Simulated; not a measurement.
# Formation energy of V_F in RbAsF₆

An F vacancy (V_F) in RbAsF₆ (R3̄), in a supercell of 64 atoms. The energies are PBEsol results of an electronic-structure code. Formation energies are given with chemical potentials of the pure elements. For F this is the F-rich limit, where the defect costs the most; other conditions shift all charge states alike. The solid line is the lowest formation energy, dotted lines continue each charge state, and the slope is the charge.

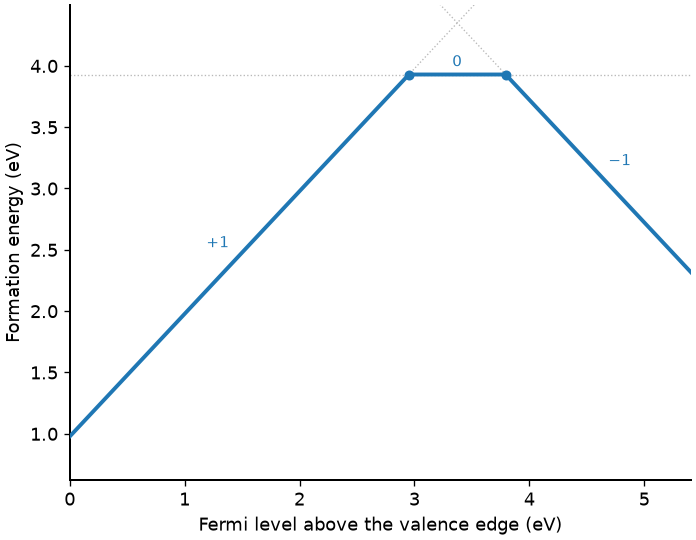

From the valence edge to the conduction edge the lowest charge state goes +1 → 0 → −1. The transition levels are ε(+1/0) = 2.95 eV and ε(0/−1) = 3.79 eV, counted from the valence edge.

| charge state | formation energy at the valence edge (eV) | at the conduction edge (eV) |
| --- | --- | --- |
| +1 | 0.98 | 6.38 |
| 0 | 3.93 | 3.93 |
| −1 | 7.72 | 2.32 |

Charge states from +1 to −1 were run. Charged states carry corrections for the periodic images and the potential's zero, of up to 0.45 eV. PBEsol gives a gap of 5.41 eV, probably less than the measured one, and it can misplace deep levels by an eV or more. The host's structure is taken as given; whether RbAsF₆ has it at room conditions isn't tested.

Values given without a source come from calculations.

Measured cost of this study's runs, whether or not they are used above, all on 4 threads of Intel Xeon 6975P-C (Granite Rapids), shared host:

| run | level | formula | atoms | charge | k-mesh | cutoff | wall time |
| --- | --- | --- | --- | --- | --- | --- | --- |
| cell relaxation | PBEsol | RbAsF6 | 8 | 0 | 6×6×6 | 420 eV | 15 s |
| DFPT phonons | PBEsol | RbAsF6 | 8 | 0 | 5×5×5 | 420 eV | 52 s |
| relaxation of atoms | PBEsol | Rb8As8F47 | 63 | -1 | 1×1×1 | 420 eV | 31 s |
| relaxation of atoms | PBEsol, spin-polarised | Rb8As8F47 | 63 | 0 | 1×1×1 | 420 eV | 51 s |
| relaxation of atoms | PBEsol | Rb8As8F47 | 63 | +1 | 1×1×1 | 420 eV | 38 s |
| relaxation of atoms and bands | PBEsol | RbAsF6 | 8 | 0 | 2×2×2 | 420 eV | 2.1 s |
| SCF, from a saved state | PBEsol | Rb8As8F47 | 63 | -1 | 2×2×2 | 420 eV | 38 s |
| SCF and fields at the nuclei, from a saved state | PBEsol, spin-polarised | Rb8As8F47 | 63 | 0 | 2×2×2 | 420 eV | 74 s |
| SCF, from a saved state | PBEsol | Rb8As8F47 | 63 | +1 | 2×2×2 | 420 eV | 35 s |
| SCF and bands | PBEsol | RbAsF6 | 8 | 0 | 4×4×4 | 420 eV | 2.3 s |
| place-levels (post-processing) | PBEsol | Rb8As8F47 | 63 | 0 | – | – | 0.15 s |

Each time is that of one step. Some steps read the files of earlier runs, which need not all be listed here.
